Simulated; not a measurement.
# Charge state +1 of H_i (bond centre, by N) in Al3GaN4 (Pm)

One charge state (+1) of a hydrogen interstitial in Al3GaN4 (Pm), run in a cell of 96 host atoms with 1 H put in.

Method: plane-wave PAW DFT, PBEsol; relaxation and single points of a defect supercell at fixed charge in a uniform background.

**1. Starting point**

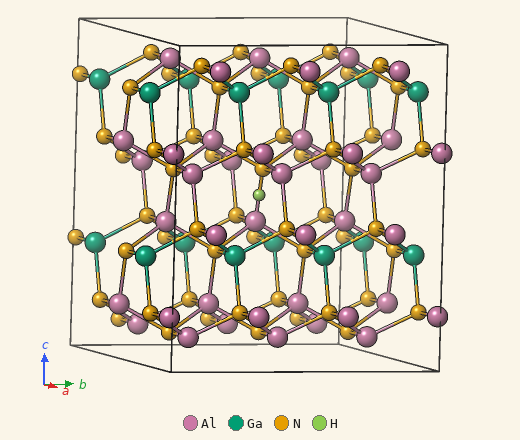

Start, viewed slightly off an axis; aluminium pink, gallium teal, nitrogen orange, hydrogen green. Some periodic images of atoms are drawn too.

The cell holds 97 atoms: 36 Al, 12 Ga, 48 N and 1 H. Cell: a = 10.087 Å, b = 9.390 Å, c = 10.836 Å, α = 90.0°, β = 90.0°, γ = 90.0°. It derives from Al3GaN4 (space group Pm). Nearest the centre at fractional (0.531, 0.500, 0.501): H97 at 0.00 Å, N78 at 0.95 Å, Al66 at 0.95 Å, N23 at 2.37 Å, Al73 at 2.39 Å, Al91 at 2.40 Å, Al75 at 2.40 Å, N85 at 2.41 Å. The cell carries charge +1.

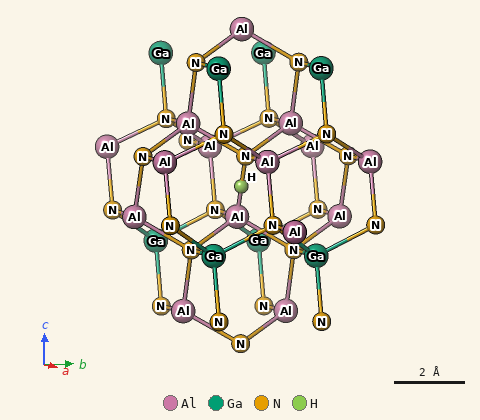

The atoms within 5 Å of the centre.

The host's dielectric constants go in as inputs: (4.99, 4.79, 4.80) for the electrons alone, (9.98, 8.63, 8.67) with the ions, from a response run on this crystal (DFPT, PBEsol) at that run's own cell.

The cell's shortest repeat is 9.4 Å.

**2. Geometry, PBEsol**

Each atom starts 0.05 Å or so off its site in a random direction: a symmetric start keeps its symmetry, and would miss off-centre moves and Jahn–Teller distortions. Forces are taken at one point at (¼, ¼, ¼). The cell holds 1 electron fewer than the neutral one, with a uniform background that keeps it neutral on the whole.

File qp1.relax/input.yaml:

```yaml
crystal:
  lattice:
    - [5.04346018, 0.0, 0.00012639]
    - [0.0, 3.13005226, 0.0]
    - [-0.00322408, 0.0, 5.41800952]
  atoms:
    - { symbol: Al, position: [0.50022857, 0.5, 0.16733093] }
    - { symbol: Al, position: [0.00091951, 0.5, 0.83480524] }
    - { symbol: Al, position: [0.00108727, 0.0, 0.33169215] }
    - { symbol: Ga, position: [0.49941951, 0.0, 0.66620202] }
    - { symbol: "N", position: [0.11117457, 0.0, 0.66632662] }
    - { symbol: "N", position: [0.12245535, 0.5, 0.16715505] }
    - { symbol: "N", position: [0.6251239, 0.5, 0.84019356] }
    - { symbol: "N", position: [0.62319033, 0.0, 0.32629544] }
  supercell: [2, 3, 2]
  defects:
    - { interstitial: { symbol: H, position: [0.530838, 0.5, 0.500535] } }
total_charge: 1
basis:
  ecutwfc: 420
  xc_grid: 2
hamiltonian:
  xc: pbesol
kpoints:
  mp_grid: { grid: [1, 1, 1], shift: [0.25, 0.25, 0.25] }
scf:
  occupations: { method: fixed }
  max_iter: 100
output:
  forces: true
  charged_corrections: { epsilon: [4.99, 4.79, 4.8], static_epsilon: [9.98, 8.63, 8.67] }
relax:
  f_tol: 0.02
  max_steps: 80
  random_displacement: { amplitude: 0.05, seed: 7167 }
checkpoint:
  write: "../qp1.relax.run"
  compress: false
  write_wavefunctions: true
  write_every: 100000
```

The run is started by

```sh
> dft run input.yaml --threads 4 --pin off --max-ram 7536MiB --backend cpu --events-out ev --progress --plain --runs-dir out
```

Numbers of over 12 decimals in the logs are rounded to 6 here.

Log:

```text
[... repeated set-up lines and file paths are left out, and long positions are rounded to six places ...]
Engine: dft, aarch64-unknown-linux-gnu
Pseudopotentials: kind: paw
Pseudopotential: Al, paw, valence charge 3, recommended cutoff 420 eV (normal), Al.paw
Pseudopotential: Ga, paw, valence charge 13, recommended cutoff 420 eV (normal), Ga.paw
Pseudopotential: N, paw, valence charge 5, recommended cutoff 420 eV (normal), N.paw
Pseudopotential: H, paw, valence charge 1, recommended cutoff 420 eV (normal), H.paw
Functional definition: PBEsol
  exchange = pbesol_x
  correlation = pbesol_c
Crystal: 97 atoms, lattice volume = 1026.364 Å³
Basis set: ecut = 420 eV, 20007 PW (Γ), exchange–correlation on 144×128×150 points (8 copies of the dense FFT grid, shifted against one another)
Bands: 349, of which v1, the nominal top of the filled ones, is band 252 counted from 1 (251 counted from 0)
Symmetry: 1 space group operations
k-points: 1
Non-local potential: Al, projectors of the file, l = 0: 2, l = 1: 2, l = 2: 1
Non-local potential: Ga, projectors of the file, l = 0: 2, l = 1: 2, l = 2: 3, l = 3: 1
Non-local potential: N, projectors of the file, l = 0: 2, l = 1: 2, l = 2: 1
Non-local potential: H, projectors of the file, l = 0: 2, l = 1: 1
PAW form: soft (Blöchl's): semilocal exchange-correlation on the pseudo side does not see the compensation charge
PAW frozen core: Al, regenerated for the run's functional, and the local potential with it (the file was generated under x = pbe(κ = 0.804, μ = 0.219515), c = pbe(β = 0.066725))
PAW frozen core: Ga, regenerated for the run's functional, and the local potential with it (the file was generated under x = pbe(κ = 0.804, μ = 0.219515), c = pbe(β = 0.066725))
PAW frozen core: N, regenerated for the run's functional, and the local potential with it (the file was generated under x = pbe(κ = 0.804, μ = 0.219515), c = pbe(β = 0.066725))
PAW one-centre angular grid: Al, 110 points (default); XC on 64 Gauss nodes
PAW one-centre angular grid: Ga, 590 points (default); XC on 64 Gauss nodes
PAW one-centre angular grid: N, 110 points (default); XC on 64 Gauss nodes
PAW one-centre angular grid: H, 110 points (default); XC on 64 Gauss nodes
Initial density: superposition of atomic densities (neutral atoms scaled as one to the charged cell's electrons: chi_scale 0, normalization atom), corrected by the library's trained network
Initial wavefunctions: pseudopotential atomic-orbital guess
Functional: x = pbesol(κ = 0.804, μ = 0.123457), c = pbesol(β = 0.046)
SCF iter   1: F=—  HF=-82100.609669 eV  |F-HF|=—  |Δ(HF+E_count)|=         —  Δρ=1.29e-2  dr2=2.92e0  ethr=1.77e-3  ⟨swp⟩=5.0  Hψ=1310  notcnv=0  defer=95
preconditioner: auto → Resta (q_TF=auto, 2.423 Å⁻¹)  ε∞=4.1  [insulator: Δε(μ)=4.154 eV  Ē_g=14.773 eV  n_scr=252 (ndim 8)  ℏωp=26.0 eV  f_vac=0.000  ε∞_Penn≈4.1]
SCF iter   2: F=—  HF=-82099.790041 eV  |F-HF|=—  |Δ(HF+E_count)|=   8.20e-1  Δρ=4.05e-3  dr2=3.41e-1  ethr=5.79e-4  ⟨swp⟩=3.0  Hψ=614  notcnv=0  defer=95
SCF iter   3: F=—  HF=-82099.672627 eV  |F-HF|=—  |Δ(HF+E_count)|=   1.17e-1  Δρ=1.82e-3  dr2=5.97e-2  ethr=6.77e-5  ⟨swp⟩=4.0  Hψ=514  notcnv=0  defer=95
SCF iter   4: F=—  HF=-82099.653054 eV  |F-HF|=—  |Δ(HF+E_count)|=   1.96e-2  Δρ=7.56e-4  dr2=5.50e-3  ethr=1.18e-5  ⟨swp⟩=4.0  Hψ=765  notcnv=0  defer=95
SCF iter   5: F=—  HF=-82099.649722 eV  |F-HF|=—  |Δ(HF+E_count)|=   3.33e-3  Δρ=2.81e-4  dr2=8.83e-4  ethr=1.09e-6  ⟨swp⟩=2.0  Hψ=599  notcnv=0  defer=95
SCF iter   6: F=—  HF=-82099.649326 eV  |F-HF|=—  |Δ(HF+E_count)|=   3.96e-4  Δρ=7.35e-5  dr2=6.95e-5  ethr=1.75e-7  ⟨swp⟩=3.0  Hψ=455  notcnv=0  defer=95
SCF iter   7: F=—  HF=-82099.649317 eV  |F-HF|=—  |Δ(HF+E_count)|=   8.91e-6  Δρ=4.28e-5  dr2=1.76e-5  ethr=1.98e-9  ⟨swp⟩=5.0  Hψ=1110  notcnv=0
SCF iter   8: F=-82099.649314 eV  HF=-82099.649315 eV  |F-HF|=3.06e-7  |Δ(HF+E_count)|=   2.43e-6  Δρ=1.11e-5  dr2=1.12e-6  ethr=1.98e-9  ⟨swp⟩=4.0  Hψ=1011  notcnv=0
SCF 1 converged in 8 iterations: F = -82099.649314 eV  dr2 = 1.12e-6
  greatest PAW one-centre occupation: 0.996 electrons in one spin orbital (limit 2), on the Ga atom at site 27 (counted from 0), in its partial waves of l = 2
relax step   1: F+E_penalty+E_count = -82099.64931443 eV  Δ(F+E_penalty+E_count) = +0.000e0 eV  max|allowed force component| = 3.609e1 eV/Å  Δτ_max = 0.0000 Å  (8 SCF iters, dr2 threshold 1.00e-5 eV, accepted)
[... the SCF cycles and remarks between the steps are left out from here to the last step ...]
relax step   2: F+E_penalty+E_count = -82106.67416968 eV  Δ(F+E_penalty+E_count) = -7.025e0 eV  max|allowed force component| = 1.654e1 eV/Å  Δτ_max = 0.1063 Å  (6 SCF iters, dr2 threshold 1.00e-4 eV, accepted)
relax step   3: F+E_penalty+E_count = -82110.21153519 eV  Δ(F+E_penalty+E_count) = -3.537e0 eV  max|allowed force component| = 6.548e0 eV/Å  Δτ_max = 0.1901 Å  (6 SCF iters, dr2 threshold 1.00e-4 eV, accepted)
relax step   4: F+E_penalty+E_count = -82111.25293458 eV  Δ(F+E_penalty+E_count) = -1.041e0 eV  max|allowed force component| = 2.454e0 eV/Å  Δτ_max = 0.2000 Å  (5 SCF iters, dr2 threshold 1.00e-4 eV, accepted)
relax step   5: F+E_penalty+E_count = -82111.56906495 eV  Δ(F+E_penalty+E_count) = -3.161e-1 eV  max|allowed force component| = 1.104e0 eV/Å  Δτ_max = 0.1952 Å  (5 SCF iters, dr2 threshold 1.00e-4 eV, accepted)
relax step   6: F+E_penalty+E_count = -82111.64770816 eV  Δ(F+E_penalty+E_count) = -7.864e-2 eV  max|allowed force component| = 6.920e-1 eV/Å  Δτ_max = 0.2000 Å  (5 SCF iters, dr2 threshold 1.00e-4 eV, accepted)
relax step   7: F+E_penalty+E_count = -82111.73920531 eV  Δ(F+E_penalty+E_count) = -9.150e-2 eV  max|allowed force component| = 6.839e-1 eV/Å  Δτ_max = 0.2000 Å  (5 SCF iters, dr2 threshold 9.69e-5 eV, accepted)
relax step   8: F+E_penalty+E_count = -82111.82263241 eV  Δ(F+E_penalty+E_count) = -8.343e-2 eV  max|allowed force component| = 1.384e0 eV/Å  Δτ_max = 0.1952 Å  (5 SCF iters, dr2 threshold 1.00e-4 eV, accepted)
relax step   9: F+E_penalty+E_count = -82111.89547875 eV  Δ(F+E_penalty+E_count) = -7.285e-2 eV  max|allowed force component| = 1.402e-1 eV/Å  Δτ_max = 0.2000 Å  (5 SCF iters, dr2 threshold 1.00e-4 eV, accepted)
relax step  10: F+E_penalty+E_count = -82111.88144802 eV  Δ(F+E_penalty+E_count) = +1.403e-2 eV  max|allowed force component| = 3.504e-1 eV/Å  Δτ_max = 0.0284 Å  (6 SCF iters, dr2 threshold 1.23e-6 eV, rejected (line search))
SCF iter   1: F=—  HF=-82111.904023 eV  |F-HF|=—  |Δ(HF+E_count)|=         —  Δρ=1.29e-3  dr2=1.10e-2  ethr=2.19e-5  ⟨swp⟩=5.0  Hψ=684  notcnv=0  defer=95
SCF iter   2: F=—  HF=-82111.901263 eV  |F-HF|=—  |Δ(HF+E_count)|=   2.76e-3  Δρ=6.20e-4  dr2=2.48e-3  ethr=2.17e-6  ⟨swp⟩=2.0  Hψ=466  notcnv=0  defer=95
SCF iter   3: F=—  HF=-82111.900663 eV  |F-HF|=—  |Δ(HF+E_count)|=   6.00e-4  Δρ=1.68e-4  dr2=2.58e-4  ethr=4.91e-7  ⟨swp⟩=2.0  Hψ=508  notcnv=0  defer=95
SCF iter   4: F=—  HF=-82111.900590 eV  |F-HF|=—  |Δ(HF+E_count)|=   7.28e-5  Δρ=4.65e-5  dr2=2.38e-5  ethr=5.12e-8  ⟨swp⟩=2.0  Hψ=508  notcnv=0  defer=93
SCF iter   5: F=—  HF=-82111.898781 eV  |F-HF|=—  |Δ(HF+E_count)|=   1.81e-3  Δρ=1.78e-5  dr2=3.16e-6  ethr=4.72e-9  ⟨swp⟩=2.0  Hψ=508  notcnv=0  defer=93
SCF iter   6: F=—  HF=-82111.898780 eV  |F-HF|=—  |Δ(HF+E_count)|=   9.27e-7  Δρ=5.86e-6  dr2=2.84e-7  ethr=6.28e-10  ⟨swp⟩=2.0  Hψ=508  notcnv=0  defer=93
SCF iter   7: F=-82111.898780 eV  HF=-82111.898780 eV  |F-HF|=3.22e-8  |Δ(HF+E_count)|=   1.20e-8  Δρ=1.84e-6  dr2=3.36e-8  ethr=1.98e-11  ⟨swp⟩=4.0  Hψ=965  notcnv=0
SCF 11 converged in 7 iterations: F = -82111.898780 eV  dr2 = 3.36e-8
relax step  11: F+E_penalty+E_count = -82111.89877959 eV  Δ(F+E_penalty+E_count) = -3.301e-3 eV  max|allowed force component| = 1.811e-2 eV/Å  Δτ_max = 0.0142 Å  (7 SCF iters, accepted)
NSCF: frozen V_eff on 1 k-points
the band table was solved once a step of the walk had ended and its energy, with any forces and stress, was formed, with the checks that follow a solve (1647 applications of the Hamiltonian). They found nothing against the state; [...]
SCF converged after 7 iterations
Free energy (F): -82111.898780 eV
Harris-Foulkes:  -82111.898780 eV  (|F-HF|=3.22e-8)
Internal energy: -82111.898780 eV  (E = F + TS)
E sigma→0 (E₀):  -82111.898780 eV
Fermi energy:    7.565852 eV
--- Per-component energies (eV) ---
  E_band       = 271.107787
  E_kinetic    = 8678.461610
  E_local      = -37994.024199  (includes V_loc(G=0)·N_el)
  E_nonlocal   = 7710.494369
  E_hartree    = 16719.365764
  E_xc         = -5157.292977
  E_vxc        = -5475.567950  (∫ρ·V_xc dr)
  E_paw        = -45711.854689  (= ΣΔE_a)
  E_vpaw       = -6086.989343  (= ΣTr[D̂ρ^β])
  E_aug_tail   = 0.002440  (compensation charges beyond the density's cutoff)
  E_ewald      = -26369.444579
  E_core_change = 12.393482  (= ΣΔE_core)
  E_smearing   = -0.000000  (= −TS)
  E_closure    = -0.000000  (closes the sum)
  E_deformation_potential = 17.420058  (in the stress; not in F)
  Σ components = -82111.898780   (vs F -82111.898780, Δ=0.00e0)
--- Forces (eV/Å), atoms counted from 1 ---
  atom   1  Al    -0.00138782    -0.00040843    -0.00097385
  atom   2  Al    -0.00073096     0.00182020     0.00062116
  [... 20 atoms left out ...]
  atom  23  N      0.00782457     0.00375638     0.00360499
  [... 1 atom left out ...]
  atom  25  Al    -0.01205336    -0.00128646     0.00270827
  [... 40 atoms left out ...]
  atom  66  Al    -0.00142986    -0.00035429    -0.00077140
  [... 2 atoms left out ...]
  atom  69  N     -0.00061811     0.00076818     0.00196087
  [... 3 atoms left out ...]
  atom  73  Al    -0.01195147    -0.00037558    -0.00439065
  [... 1 atom left out ...]
  atom  75  Al    -0.00111774    -0.00311123     0.00359796
  [... 2 atoms left out ...]
  atom  78  N     -0.00896768     0.00568555    -0.00166806
  [... 6 atoms left out ...]
  atom  85  N     -0.00068211    -0.00002965     0.00111563
  [... 5 atoms left out ...]
  atom  91  Al    -0.00001142     0.00252919     0.00192347
  [... 5 atoms left out ...]
  atom  97  H      0.01810957    -0.00540322    -0.00137207
  max |Σ_I F_I| component: 1.89e-4 eV/Å
--- Charged-cell corrections in eV (Makov–Payne, q = +1.000 e, ε = [9.980, 8.630, 8.670]) ---
  F (periodic)     = -82111.898780  (uncorrected; the corrections below are reported, never added to it)
  E_corr1          = +0.221687  (monopole, q²α_M/2ε̄L, of the cell on which ε is isotropic)
  F Makov-Payne    = -82111.677093  (F + E_corr1; no measured alignment; for a localised charge, not one spread in a band: unchecked)
  no potential alignment in this run, which stands beside a crystal: run the host's input off dft write-host-input, and read the two finished runs by dft place-levels (neither reads a slab, a wire or a sheet, whose cell leaves a vacuum)
--- Band table (eV) ---
  k-point 0: bands = ["-8.5746", "-7.3970", "-7.1214", "-7.0670", [... 341 left out ...] "17.4530", "17.4815", "17.5247", "17.5752"]
--- Relaxed structure (11 steps of the walk, 10 accepted, 0 SCFs on fresh bases) ---
  F+E_penalty+E_count = -82111.89877959 eV   max|allowed force component| = 1.811e-2 eV/Å
  atoms:
    - { symbol: Al, position: [0.250970, 0.166789, 0.082474] }
    - { symbol: Al, position: [0.001621, 0.166780, 0.415846] }
    [... 20 atoms left out ...]
    - { symbol: N, position: [0.315515, 0.500247, 0.420636] }
    [... 1 atom left out ...]
    - { symbol: Al, position: [0.243449, 0.500125, 0.582390] }
    [... 40 atoms left out ...]
    - { symbol: Al, position: [0.502332, 0.500137, 0.402000] }
    [... 2 atoms left out ...]
    - { symbol: N, position: [0.557439, 0.331473, 0.329799] }
    [... 3 atoms left out ...]
    - { symbol: Al, position: [0.755029, 0.500433, 0.582115] }
    [... 1 atom left out ...]
    - { symbol: Al, position: [0.501690, 0.321555, 0.670844] }
    [... 2 atoms left out ...]
    - { symbol: N, position: [0.556213, 0.500170, 0.582264] }
    [... 6 atoms left out ...]
    - { symbol: N, position: [0.557414, 0.668943, 0.329879] }
    [... 5 atoms left out ...]
    - { symbol: Al, position: [0.502002, 0.679469, 0.671234] }
    [... 5 atoms left out ...]
    - { symbol: H, position: [0.452558, 0.502105, 0.578862] }
```

Wall time 3.3 min (4 threads of Arm Neoverse V1, shared host); peak memory 2.2 GiB; 13 min of CPU time.

Relaxation path:

```csv
step,energy less that of the first step (eV),largest force component (eV/Å)
1,0.0000,36.0940
2,-7.0249,16.5372
3,-10.5622,6.5476
4,-11.6036,2.4544
5,-11.9198,1.1039
6,-11.9984,0.6920
7,-12.0899,0.6839
8,-12.1733,1.3842
9,-12.2462,0.1402
10,-12.2321,0.3504
11,-12.2495,0.0181
```

Relaxation step 10 was tried and not accepted.

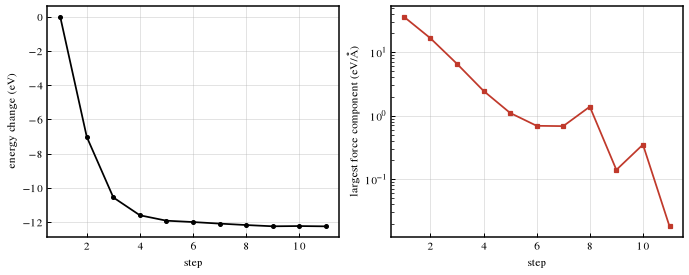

Energy and largest force along the relaxation.

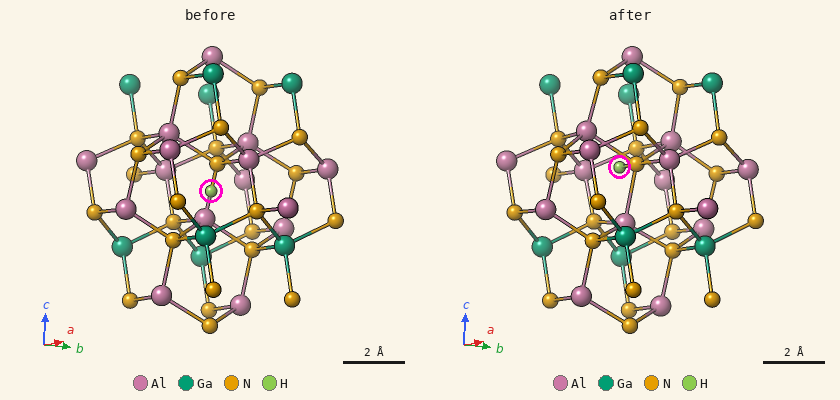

Before and after: the atoms that start within 5 Å of the centre. H97, which moves most, is ringed if it is among them.

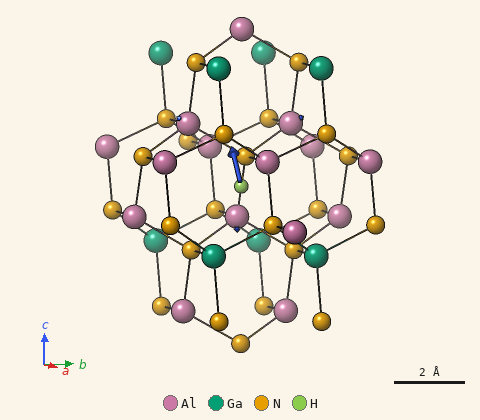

Displacements in the relaxation from the typed sites near the centre, exaggerated, the mean shift taken out; the longest in the cell stands for 1.16 Å.

The atoms that moved most (Å, from the sites as typed, ahead of the random displacement, the mean shift of all atoms taken out):

| atom | dx | dy | dz | length |
| --- | --- | --- | --- | --- |
| H97 | -0.790 | 0.017 | 0.855 | 1.164 |
| Al66 | 0.019 | -0.002 | -0.161 | 0.162 |
| Al91 | 0.015 | 0.117 | 0.064 | 0.135 |
| Al75 | 0.012 | -0.113 | 0.060 | 0.129 |
| Al25 | -0.067 | -0.002 | -0.008 | 0.068 |
| N78 | -0.050 | -0.001 | -0.008 | 0.051 |
| Al73 | 0.050 | 0.001 | -0.011 | 0.051 |
| N69 | 0.019 | -0.020 | -0.030 | 0.041 |

The largest force component ends at 0.0181 eV/Å, within the tolerance of 0.02 eV/Å. The energy fell by 12.25 eV, counted from the randomly displaced start.

Neighbours of H97 at the end:

| atom | distance (Å) |
| --- | --- |
| N78 | 1.046 |
| Al66 | 1.982 |
| Al91 | 2.006 |
| Al75 | 2.028 |
| Al25 | 2.110 |
| N23 | 2.202 |
| N48 | 2.258 |
| N32 | 2.285 |

[end of part 1 of 2]

[Logs are printed without paths, hosts, clocks, repeated set-up lines and the standing remarks that a program may print on its own settings, such as how far it seeks lower states.]

[Hosts, paths, dates, database ids (printed as entryN), source tags and the programs' standing remarks are cut or masked in the printed files.]

[A defect's name tells the site on which it was built; relaxed atoms can leave that site.]

[For some hosts the program warned that the k-mesh of the response run may be too coarse for force constants and the static dielectric constant; such warnings are not shown here.]
